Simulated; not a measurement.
## CrO2: parallel and opposed starts

Wanted: the moments of CrO2 and the energy of each order that was tried.

Program: an electronic-structure code. Level of theory: PBEsol with U = 3.5 eV on Cr d; plane-wave spin-polarised DFT, collinear, default PAW files, self-consistent single point. Results are calculated unless marked as measured.

### 1. Starting point

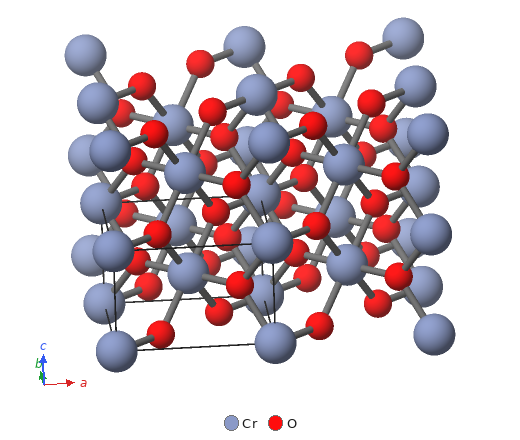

The starting structure, seen slightly off an axis (chromium light blue, oxygen red). 2×2×2 cells are drawn. Some periodic images of atoms are drawn too.

### 2. Run 1 (ferro ++)

The first start has every moment pointing the same way.

Input file input.yaml:

```yaml
crystal:
  lattice:
    - [4.421, 0.0, 0.0]
    - [0.0, 4.421, 0.0]
    - [0.0, 0.0, 2.917]
  atoms:
    - { symbol: Cr, position: [0.0, 0.0, 0.0], spin: 3.0 }
    - { symbol: Cr, position: [0.5, 0.5, 0.5], spin: 3.0 }
    - { symbol: O, position: [0.301, 0.301, 0.0] }
    - { symbol: O, position: [0.199, 0.801, 0.5] }
    - { symbol: O, position: [0.699, 0.699, 0.0] }
    - { symbol: O, position: [0.801, 0.199, 0.5] }
magnetization:
  spin_polarized: true
kpoints:
  mp_grid: { grid: [8, 8, 10] }
hamiltonian:
  xc: pbesol
  hubbard: { sites: [{ species: Cr, l: d, u_eff: 3.5 }] }
scf:
  occupations: { method: fermi_dirac, width: 0.1 }
checkpoint:
  write: ground.run
  compress: false
  write_wavefunctions: false
  write_every: 100000
```

On the command line:

```console
$ dft run input.yaml --threads 4 --pin off --max-ram 15360MiB --backend cpu --events-out ev --progress --plain --runs-dir out
```

Numbers of over 12 decimals in the logs are rounded to 6 here.

What it wrote:

```text
Cr: projections on atomic orbitals take those of the free atom [Ne] 3s2 3p6 3d5 4s1, of charge +0.00 (hamiltonian.pseudopotentials.projection_atoms); the dataset's partial waves leave at most 7.0e-7 of an orbital's norm unspanned inside its sphere
O: projections on atomic orbitals take those of the free atom [He] 2s2 2p4, of charge +0.00 (hamiltonian.pseudopotentials.projection_atoms); the dataset's partial waves leave at most 1.9e-8 of an orbital's norm unspanned inside its sphere
Engine: dft, aarch64-unknown-linux-gnu
Pseudopotentials: kind: paw
Pseudopotential: Cr, paw, valence charge 14, recommended cutoff 420 eV (normal), Cr.paw
Pseudopotential: O, paw, valence charge 6, recommended cutoff 420 eV (normal), O.paw
Functional definition: PBEsol
  exchange = pbesol_x
  correlation = pbesol_c
Crystal: 6 atoms, lattice volume = 57.013 Å³
Basis set: ecut = 420 eV, 1121 PW (Γ)
Bands: 35, of which v1, the nominal top of the filled ones, is band 26 counted from 1 (25 counted from 0)
Symmetry: 16 space group operations
Space group: P42/mnm (ITA 136), of the structure as read, at distance tolerance 3.8e-5 Å
Magnetic group: BNS 136.495 (UNI 1155), of the structure as read, at distance tolerance 3.8e-5 Å
k-points: 90 of 640
Non-local potential: Cr, projectors of the file, l = 0: 3, l = 1: 2, l = 2: 3, l = 3: 1
Non-local potential: O, projectors of the file, l = 0: 2, l = 1: 2, l = 2: 1
PAW form: soft (Blöchl's): semilocal exchange-correlation on the pseudo side does not see the compensation charge
PAW frozen core: Cr, regenerated for the run's functional, and the local potential with it (the file was generated under x = pbe(κ = 0.804, μ = 0.219515), c = pbe(β = 0.066725))
PAW frozen core: O, regenerated for the run's functional, and the local potential with it (the file was generated under x = pbe(κ = 0.804, μ = 0.219515), c = pbe(β = 0.066725))
PAW one-centre angular grid: Cr, 590 points (default); XC on 64 Gauss nodes
PAW one-centre angular grid: O, 110 points (default); XC on 64 Gauss nodes
Initial density: superposition of atomic densities (chi_scale 0.1, normalization cell, long waves kept (reshape's long-wave potential 0.00 eV rms))
Starting moments: Σ|m| = 6 μB on 2 of 6 sites
Initial wavefunctions: pseudopotential atomic-orbital guess
Functional: x = pbesol(κ = 0.804, μ = 0.123457), c = pbesol(β = 0.046)
SCF iter   1: F=—  HF=-8935.645497 eV  |F-HF|=—  |Δ(HF+E_count)|=         —  Δρ=8.11e-2 (↑8.11e-2 ↓5.79e-2)  dr2=3.75e0  dr2_m=1.66e0  M=4.000 μB ∫|m|=5.738 μB  β_m=0.30  ethr=3.10e-3  ⟨swp⟩=5.2  Hψ=20545  notcnv=0
preconditioner: auto → Kerker (q_TF=auto, 2.687 Å⁻¹)  [metal: Δε(μ)=0.013 eV  Ē_g=11.451 eV  σ=0.100 eV  W_gap=0.03  n_scr=18 (ndim 8)  ℏωp=29.5 eV  f_vac=0.000  D(μ)=1.56/eV (n_scr^D=10)]
spin=Collinear: Kerker preconditioning applied to the charge; magnetization (m = ρ↑ − ρ↓) channel mixes plain (no charge-response kernel on spin).
SCF iter   2: F=—  HF=-8936.355133 eV  |F-HF|=—  |Δ(HF+E_count)|=   7.10e-1  Δρ=4.60e-2 (↑4.60e-2 ↓3.90e-2)  dr2=5.61e-1  dr2_m=7.21e-1  M=4.000 μB ∫|m|=6.001 μB  β_m=0.30  ethr=3.10e-3  ⟨swp⟩=2.4  Hψ=10929  notcnv=0  defer=111
SCF iter   3: F=—  HF=-8936.888408 eV  |F-HF|=—  |Δ(HF+E_count)|=   5.33e-1  Δρ=3.19e-2 (↑3.19e-2 ↓2.76e-2)  dr2=1.80e-1  dr2_m=3.68e-1  M=4.000 μB ∫|m|=6.060 μB  β_m=0.30  ethr=1.08e-3  ⟨swp⟩=2.0  Hψ=7895  notcnv=0  defer=111
SCF iter   4: F=—  HF=-8937.155720 eV  |F-HF|=—  |Δ(HF+E_count)|=   2.67e-1  Δρ=1.95e-2 (↑1.93e-2 ↓1.95e-2)  dr2=1.15e-2  dr2_m=1.92e-1  M=4.000 μB ∫|m|=6.081 μB  β_m=0.30  ethr=3.47e-4  ⟨swp⟩=2.7  Hψ=12588  notcnv=0  defer=116
SCF iter   5: F=—  HF=-8937.309905 eV  |F-HF|=—  |Δ(HF+E_count)|=   1.54e-1  Δρ=1.47e-2 (↑1.47e-2 ↓1.44e-2)  dr2=4.84e-3  dr2_m=1.09e-1  M=4.000 μB ∫|m|=6.057 μB  β_m=0.30  ethr=2.22e-5  ⟨swp⟩=2.3  Hψ=11134  notcnv=0  defer=116
SCF iter   6: F=—  HF=-8937.401617 eV  |F-HF|=—  |Δ(HF+E_count)|=   9.17e-2  Δρ=1.13e-2 (↑1.01e-2 ↓1.13e-2)  dr2=1.60e-2  dr2_m=5.66e-2  M=4.000 μB ∫|m|=6.084 μB  β_m=1.00  ethr=9.31e-6  ⟨swp⟩=2.0  Hψ=11928  notcnv=0  defer=116
SCF iter   7: F=—  HF=-8937.465970 eV  |F-HF|=—  |Δ(HF+E_count)|=   6.44e-2  Δρ=2.87e-3 (↑2.87e-3 ↓1.67e-3)  dr2=5.60e-3  dr2_m=1.16e-3  M=4.000 μB ∫|m|=6.084 μB  β_m=0.30  ethr=9.31e-6  ⟨swp⟩=2.0  Hψ=12436  notcnv=0  defer=117
SCF iter   8: F=—  HF=-8937.486714 eV  |F-HF|=—  |Δ(HF+E_count)|=   2.07e-2  Δρ=2.36e-3 (↑2.36e-3 ↓1.03e-3)  dr2=1.81e-3  dr2_m=1.21e-3  M=4.000 μB ∫|m|=6.067 μB  β_m=0.30  ethr=9.31e-6  ⟨swp⟩=2.4  Hψ=10132  notcnv=0  defer=109
Mixer restart at iter 8: flushing history
spin-set hold released at iteration 8 (site moments contracting): the magnetisation degrees of freedom join the quasi-Newton model from the next iteration; the mixer history was flushed
SCF iter   9: F=—  HF=-8937.499321 eV  |F-HF|=—  |Δ(HF+E_count)|=   1.26e-2  Δρ=1.99e-3 (↑1.99e-3 ↓9.65e-4)  dr2=5.06e-4  dr2_m=1.10e-3  M=4.000 μB ∫|m|=6.056 μB  β_m=0.65  ethr=3.48e-6  ⟨swp⟩=2.3  Hψ=9099  notcnv=0  defer=109
SCF iter  10: F=—  HF=-8937.518729 eV  |F-HF|=—  |Δ(HF+E_count)|=   1.94e-2  Δρ=2.58e-3 (↑2.58e-3 ↓2.80e-4)  dr2=3.27e-3  dr2_m=9.47e-4  M=4.000 μB ∫|m|=5.988 μB  β_m=0.63  ethr=9.73e-7  ⟨swp⟩=2.0  Hψ=10968  notcnv=0  defer=109
SCF iter  11: F=—  HF=-8937.518677 eV  |F-HF|=—  |Δ(HF+E_count)|=   5.15e-5  Δρ=8.24e-4 (↑5.87e-4 ↓8.24e-4)  dr2=1.19e-4  dr2_m=2.15e-4  M=4.000 μB ∫|m|=5.988 μB  β_m=0.82  ethr=9.73e-7  ⟨swp⟩=2.1  Hψ=11035  notcnv=0  defer=110
SCF iter  12: F=—  HF=-8937.518840 eV  |F-HF|=—  |Δ(HF+E_count)|=   1.63e-4  Δρ=1.87e-4 (↑1.87e-4 ↓1.70e-4)  dr2=1.67e-6  dr2_m=1.53e-5  M=4.000 μB ∫|m|=5.971 μB  β_m=0.91  ethr=2.28e-7  ⟨swp⟩=2.5  Hψ=10640  notcnv=0  defer=111
SCF iter  13: F=—  HF=-8937.518856 eV  |F-HF|=—  |Δ(HF+E_count)|=   1.66e-5  Δρ=1.13e-4 (↑1.13e-4 ↓3.29e-5)  dr2=4.50e-6  dr2_m=2.39e-6  M=4.000 μB ∫|m|=5.964 μB  β_m=0.95  ethr=3.21e-9  ⟨swp⟩=2.0  Hψ=11102  notcnv=0  defer=111
SCF iter  14: F=—  HF=-8937.518858 eV  |F-HF|=—  |Δ(HF+E_count)|=   1.84e-6  Δρ=4.08e-5 (↑4.08e-5 ↓1.72e-5)  dr2=1.47e-6  dr2_m=1.37e-7  M=4.000 μB ∫|m|=5.963 μB  β_m=0.98  ethr=3.21e-9  ⟨swp⟩=2.0  Hψ=10444  notcnv=0  defer=111
iter 15 met the thresholds in force, and the SCF goes on: an eigenvalue changes by 0.91 meV, over its tolerance of 0.50 meV (output.eigenvalues, Limitations)
SCF iter  15: F=-8937.518858 eV  HF=-8937.518858 eV  |F-HF|=4.55e-8  |Δ(HF+E_count)|=   1.42e-9  Δρ=7.03e-6 (↑7.03e-6 ↓3.00e-6)  dr2=5.16e-8  dr2_m=4.42e-9  M=4.000 μB ∫|m|=5.962 μB  β_m=0.99  ethr=1.92e-10  ⟨swp⟩=1.3  Hψ=14623  notcnv=0
SCF iter  16: F=-8937.518858 eV  HF=-8937.518858 eV  |F-HF|=1.88e-8  |Δ(HF+E_count)|=   6.83e-9  Δρ=4.99e-6 (↑4.99e-6 ↓1.95e-6)  dr2=2.27e-8  dr2_m=1.39e-9  M=4.000 μB ∫|m|=5.962 μB  ethr=9.92e-11  ⟨swp⟩=1.0  Hψ=17681  notcnv=0
SCF 1 converged in 16 iterations: F = -8937.518858 eV  dr2 = 2.27e-8
  greatest PAW one-centre occupation: 1.000 electrons in one spin orbital (limit 2), on the Cr atom at site 0 (counted from 0), in its partial waves of l = 0
SCF converged after 16 iterations
an eigenvalue changed by more than its tolerance at an iteration that met the thresholds in force, so the SCF went on 1 time: the last check found none over its tolerance
Magnetization: 4.0000 μB (28.0000 up, 24.0000 down)
Absolute magnetization: 5.9623 μB (∫|ρ↑−ρ↓|, with the PAW one-centre terms)
Spin contamination: 0.4680 ħ² per cell (⟨S²⟩ above its minimum at these occupations)
Per-site moments (μB) at R_I (Å): [(1.976109, 0.776294), (1.976109, 0.776294), (-0.221030, 0.776294), (-0.221030, 0.776294), (-0.221030, 0.776294), (-0.221030, 0.776294)]
Free energy (F): -8937.518858 eV
Harris-Foulkes:  -8937.518858 eV  (|F-HF|=1.88e-8)
Internal energy: -8937.481770 eV  (E = F + TS)
E sigma→0 (E₀):  -8937.500314 eV
Entropy (-TS):   -0.037088 eV (-6.181 meV/atom)
Fermi energy:    10.263706 eV
--- Per-component energies (eV) ---
  E_band       = -510.932703
  E_kinetic    = 1374.894802
  E_local      = -4407.407960  (includes V_loc(G=0)·N_el)
  E_nonlocal   = 350.457906
  E_hartree    = 1755.037761
  E_xc         = -565.646105
  E_vxc        = -725.205937  (∫ρ·V_xc dr)
  E_hubbard    = 5.399049  (on-site DFT+U / exact-exchange correction)
  E_vhub       = -4.223533  (the Hubbard potential's part of the band-sum identity)
  E_paw        = -2938.546840  (= ΣΔE_a)
  E_vpaw       = -609.528426  (= ΣTr[D̂ρ^β])
  E_aug_tail   = 0.010918  (compensation charges beyond the density's cutoff)
  E_ewald      = -4512.142452
  E_core_change = 0.461151  (= ΣΔE_core)
  E_smearing   = -0.037088  (= −TS)
  E_closure    = 0.000000  (closes the sum)
  Σ components = -8937.518858   (vs F -8937.518858, Δ=0.00e0)
Occupation matrices written to <dir>
```

Elapsed: 7.9 s, on 4 threads of Arm Neoverse V2, shared host; peak memory 0.61 GiB; 28 s of CPU time.

Site moment by atom:

```
atom  site moment (μB)
 Cr1              1.98
 Cr2              1.98
  O3             -0.22
  O4             -0.22
  O5             -0.22
  O6             -0.22
```

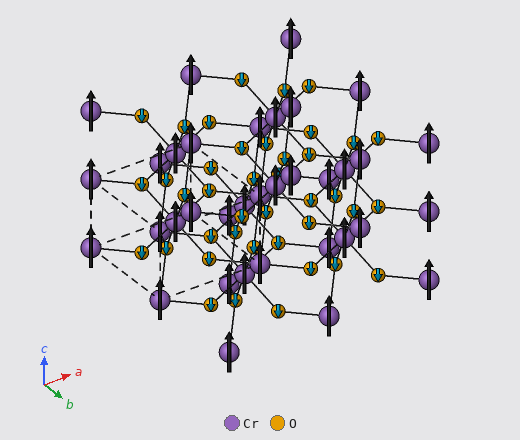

Site moment as arrows, the longest 1.98 μB. Up and down stand for the sign. Arrows give size and sign along the axis of quantisation, drawn up and down the page. Each arrow also spans its atom, so small moments look longer than they are. The two directions have two colours. 2×2×2 cells are drawn. Some periodic images of atoms are drawn too.

The run ends ferromagnetic, with moments up to 1.98 μB.

### 3. Run 2 (antiferro +−)

Opposed moments come next; the k mesh has the same density, so that energies compare.

The shells start from the occupation matrices of the lowest run so far, in the hope that the orders share one orbital state.

Input file input.yaml:

```yaml
crystal:
  lattice:
    - [4.421, 0.0, 0.0]
    - [0.0, 4.421, 0.0]
    - [0.0, 0.0, 2.917]
  atoms:
    - { symbol: Cr, position: [0.0, 0.0, 0.0], spin: 3.0 }
    - { symbol: Cr, position: [0.5, 0.5, 0.5], spin: -3.0 }
    - { symbol: O, position: [0.301, 0.301, 0.0] }
    - { symbol: O, position: [0.199, 0.801, 0.5] }
    - { symbol: O, position: [0.699, 0.699, 0.0] }
    - { symbol: O, position: [0.801, 0.199, 0.5] }
magnetization:
  spin_polarized: true
kpoints:
  mp_grid: { grid: [8, 8, 10] }
hamiltonian:
  xc: pbesol
  hubbard:
    occupation_matrices:
      a0_more:
        matrix:
          - [0.8132, 0.0, 0.0, 0.0, 0.252]
          - [0.0, 0.6378, 0.2378, 0.0, 0.0]
          - [0.0, 0.2378, 0.6378, 0.0, 0.0]
          - [0.0, 0.0, 0.0, 0.6882, 0.0]
          - [0.252, 0.0, 0.0, 0.0, 0.5948]
      a0_less:
        matrix:
          - [0.1477, 0.0, 0.0, 0.0, -0.0923]
          - [0.0, 0.2039, -0.0827, 0.0, 0.0]
          - [0.0, -0.0827, 0.2039, 0.0, 0.0]
          - [0.0, 0.0, 0.0, 0.1331, 0.0]
          - [-0.0923, 0.0, 0.0, 0.0, 0.2316]
      a1_more:
        matrix:
          - [0.8132, 0.0, 0.0, 0.0, -0.252]
          - [0.0, 0.6378, -0.2378, 0.0, 0.0]
          - [0.0, -0.2378, 0.6378, 0.0, 0.0]
          - [0.0, 0.0, 0.0, 0.6882, 0.0]
          - [-0.252, 0.0, 0.0, 0.0, 0.5948]
      a1_less:
        matrix:
          - [0.1477, 0.0, 0.0, 0.0, 0.0923]
          - [0.0, 0.2039, 0.0827, 0.0, 0.0]
          - [0.0, 0.0827, 0.2039, 0.0, 0.0]
          - [0.0, 0.0, 0.0, 0.1331, 0.0]
          - [0.0923, 0.0, 0.0, 0.0, 0.2316]
    sites:
      - { site: 0, l: d, u_eff: 3.5, starting_ns: [{ spin: up, occupation_matrix: a0_more }, { spin: down, occupation_matrix: a0_less }] }
      - { site: 1, l: d, u_eff: 3.5, starting_ns: [{ spin: up, occupation_matrix: a1_less }, { spin: down, occupation_matrix: a1_more }] }
scf:
  occupations: { method: fermi_dirac, width: 0.1 }
  lower_state_search: "off"
checkpoint:
  write: ground.run
  compress: false
  write_wavefunctions: false
  write_every: 100000
```

What it wrote:

```text
[...]
Crystal: 6 atoms, lattice volume = 57.013 Å³
Basis set: ecut = 420 eV, 1121 PW (Γ)
Bands: 35, of which v1, the nominal top of the filled ones, is band 26 counted from 1 (25 counted from 0)
Symmetry: 8 space group operations
[...]
k-points: 126 of 640
[...]
Starting moments: Σ|m| = 6 μB on 2 of 6 sites
Starting magnetic order: altermagnet, d-wave, planar spin-momentum locking; spin-degenerate planes through Γ normal to [0 1 0], [1 0 0] of the run's lattice
[...]
SCF iter   1: F=—  HF=-8936.471076 eV  |F-HF|=—  |Δ(HF+E_count)|=         —  Δρ=8.15e-2 (↑8.15e-2 ↓8.15e-2)  dr2=5.98e0  dr2_m=2.00e0  M=0.000 μB ∫|m|=4.758 μB  β_m=0.30  ethr=3.10e-3  ⟨swp⟩=4.6  Hψ=28436  notcnv=0  defer=127
[...]
SCF iter  17: F=-8936.958789 eV  HF=-8936.958789 eV  |F-HF|=2.97e-9  |Δ(HF+E_count)|=   4.07e-9  Δρ=2.83e-6 (↑2.52e-6 ↓2.83e-6)  dr2=4.15e-9  dr2_m=2.67e-9  M=0.000 μB ∫|m|=4.519 μB  ethr=1.92e-10  ⟨swp⟩=2.0  Hψ=15756  notcnv=0
SCF 1 converged in 17 iterations: F = -8936.958789 eV  dr2 = 4.15e-9
[...]
SCF converged after 17 iterations
Magnetization: 0.0000 μB (26.0000 up, 26.0000 down)
Absolute magnetization: 4.5230 μB (∫|ρ↑−ρ↓|, with the PAW one-centre terms)
[...]
Per-site moments (μB) at R_I (Å): [(1.748761, 0.776294), (-1.748728, 0.776294), (0.010367, 0.776294), (-0.010375, 0.776294), (0.010367, 0.776294), (-0.010375, 0.776294)]
Free energy (F): -8936.958789 eV
[...]
Internal energy: -8936.900635 eV  (E = F + TS)
E sigma→0 (E₀):  -8936.929712 eV
Entropy (-TS):   -0.058153 eV (-9.692 meV/atom)
Fermi energy:    10.192660 eV
[...]
--- Specified on-site occupations, and those of the state reported ---
  electrons in the specified blocks: 8.5840 specified, 8.5275 found
  site 1 (l=d) ↓: largest change of an orbital's occupation 0.2026; electrons 3.3718 specified, 3.1874 found; spectral distance 0.2138
  site 0 (l=d) ↑: largest change of an orbital's occupation 0.2025; electrons 3.3718 specified, 3.1874 found; spectral distance 0.2137
[...]
Occupation matrices written to <dir>
```

The job ended after 9.4 s (4 threads; peak memory 0.69 GiB; 35 s of CPU time).

Site moment by atom:

```
atom  site moment (μB)
 Cr1              1.75
 Cr2             -1.75
  O3              0.01
  O4             -0.01
  O5              0.01
  O6             -0.01
```

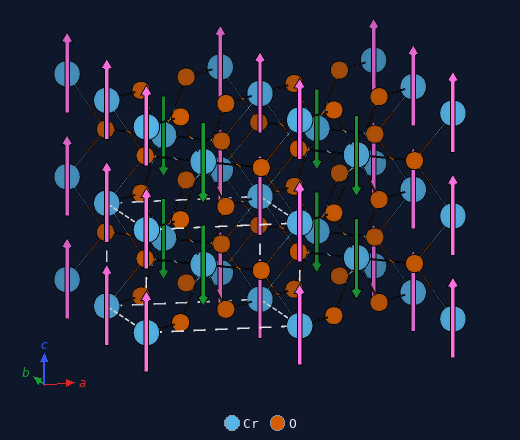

Site moment as arrows, the longest 1.75 μB. Up and down stand for the sign. Arrows give size and sign along the axis of quantisation, drawn up and down the page. The two directions have two colours. 2×2×2 cells are drawn. Some periodic images of atoms are drawn too.

The run ends antiferromagnetic, with moments up to 1.75 μB, 93.3 meV an atom above the first run in free energy.

### 4. Order 3, typed as antiferro q=(0,1/2,0) +−+−

Wavevectors q are in fractions of the reciprocal vectors of the first cell as typed.

The shells start from the occupation matrices of the lowest run so far, in the hope that the orders share one orbital state.

This order needs a doubled cell of 12 atoms.

input.yaml: that of step 3 with these lines changed.

```diff
@@ -3,3 +3,3 @@
     - [4.421, 0.0, 0.0]
-    - [0.0, 4.421, 0.0]
+    - [0.0, 8.842, 0.0]
     - [0.0, 0.0, 2.917]
@@ -7,7 +7,13 @@
     - { symbol: Cr, position: [0.0, 0.0, 0.0], spin: 3.0 }
-    - { symbol: Cr, position: [0.5, 0.5, 0.5], spin: -3.0 }
-    - { symbol: O, position: [0.301, 0.301, 0.0] }
-    - { symbol: O, position: [0.199, 0.801, 0.5] }
-    - { symbol: O, position: [0.699, 0.699, 0.0] }
-    - { symbol: O, position: [0.801, 0.199, 0.5] }
+    - { symbol: Cr, position: [0.0, 0.5, 0.0], spin: -3.0 }
+    - { symbol: Cr, position: [0.5, 0.25, 0.5], spin: 3.0 }
+    - { symbol: Cr, position: [0.5, 0.75, 0.5], spin: -3.0 }
+    - { symbol: O, position: [0.301, 0.1505, 0.0] }
+    - { symbol: O, position: [0.301, 0.6505, 0.0] }
+    - { symbol: O, position: [0.199, 0.4005, 0.5] }
+    - { symbol: O, position: [0.199, 0.9005, 0.5] }
+    - { symbol: O, position: [0.699, 0.3495, 0.0] }
+    - { symbol: O, position: [0.699, 0.8495, 0.0] }
+    - { symbol: O, position: [0.801, 0.0995, 0.5] }
+    - { symbol: O, position: [0.801, 0.5995, 0.5] }
 magnetization:
@@ -15,3 +21,3 @@
 kpoints:
-  mp_grid: { grid: [8, 8, 10] }
+  mp_grid: { grid: [8, 4, 10] }
 hamiltonian:
@@ -50,3 +56,5 @@
       - { site: 0, l: d, u_eff: 3.5, starting_ns: [{ spin: up, occupation_matrix: a0_more }, { spin: down, occupation_matrix: a0_less }] }
-      - { site: 1, l: d, u_eff: 3.5, starting_ns: [{ spin: up, occupation_matrix: a1_less }, { spin: down, occupation_matrix: a1_more }] }
+      - { site: 1, l: d, u_eff: 3.5, starting_ns: [{ spin: up, occupation_matrix: a0_less }, { spin: down, occupation_matrix: a0_more }] }
+      - { site: 2, l: d, u_eff: 3.5, starting_ns: [{ spin: up, occupation_matrix: a1_more }, { spin: down, occupation_matrix: a1_less }] }
+      - { site: 3, l: d, u_eff: 3.5, starting_ns: [{ spin: up, occupation_matrix: a1_less }, { spin: down, occupation_matrix: a1_more }] }
 scf:
```

What it wrote:

```text
[...]
Crystal: 12 atoms, lattice volume = 114.027 Å³
Basis set: ecut = 420 eV, 2223 PW (Γ)
Bands: 70, of which v1, the nominal top of the filled ones, is band 52 counted from 1 (51 counted from 0)
Symmetry: 4 space group operations
[...]
k-points: 90 of 320 (time reversal used)
[...]
Starting moments: Σ|m| = 12 μB on 4 of 12 sites
[...]
Free energy (F): -17874.499712 eV
[...]
Internal energy: -17874.420213 eV  (E = F + TS)
E sigma→0 (E₀):  -17874.459963 eV
Entropy (-TS):   -0.079499 eV (-6.625 meV/atom)
Fermi energy:    10.084697 eV
[...]
--- Specified on-site occupations, and those of the state reported ---
  electrons in the specified blocks: 17.1680 specified, 17.1637 found
[...]
Occupation matrices written to <dir>
[key lines of the parts left out:]
SCF converged after 15 iterations
Magnetization: 0.0000 μB (52.0000 up, 52.0000 down)
```

Run time: 25 s. Hardware: 4 threads; peak memory 1.2 GiB.

Site moment by atom:

```
atom  site moment (μB)
 Cr1              1.89
 Cr2             -1.89
 Cr3              1.89
 Cr4             -1.89
  O5             -0.24
  O6              0.24
  O7              0.04
  O8             -0.04
  O9             -0.04
 O10              0.04
 O11             -0.24
 O12              0.24
```

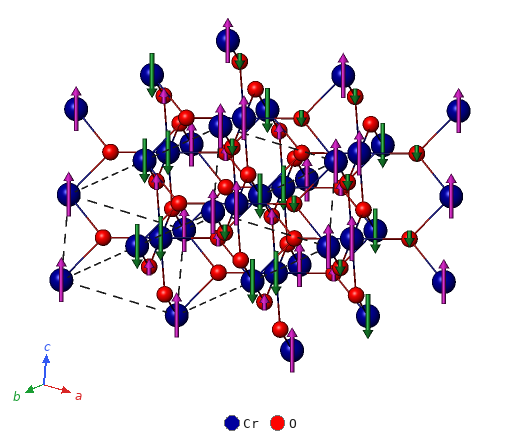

Site moment as arrows, the longest 1.89 μB. Up and down stand for the sign. Arrows give size and sign along the axis of quantisation, drawn up and down the page. Each arrow also spans its atom, so small moments look longer than they are. The two directions have two colours. 2×1×2 cells are drawn. Some periodic images of atoms are drawn too.

The run ends antiferromagnetic, with moments up to 1.89 μB, 44.8 meV an atom above the first run in free energy.

(Part 1 of 2 ends here.)

[Logs and program files are shortened in this print: banners, set-up blocks, solver, clock and traceback lines can be left out without a mark of their own.]

[Logs are printed without paths, hosts, clocks, repeated set-up lines and the standing remarks that a program may print on its own settings, such as how far it seeks lower states.]

[Hosts, paths, dates, database ids (printed as entryN), source tags and the programs' standing remarks are cut or masked in the printed files.]

[Where a cell is said to come from a database of computed structures, the database is the Materials Project.]
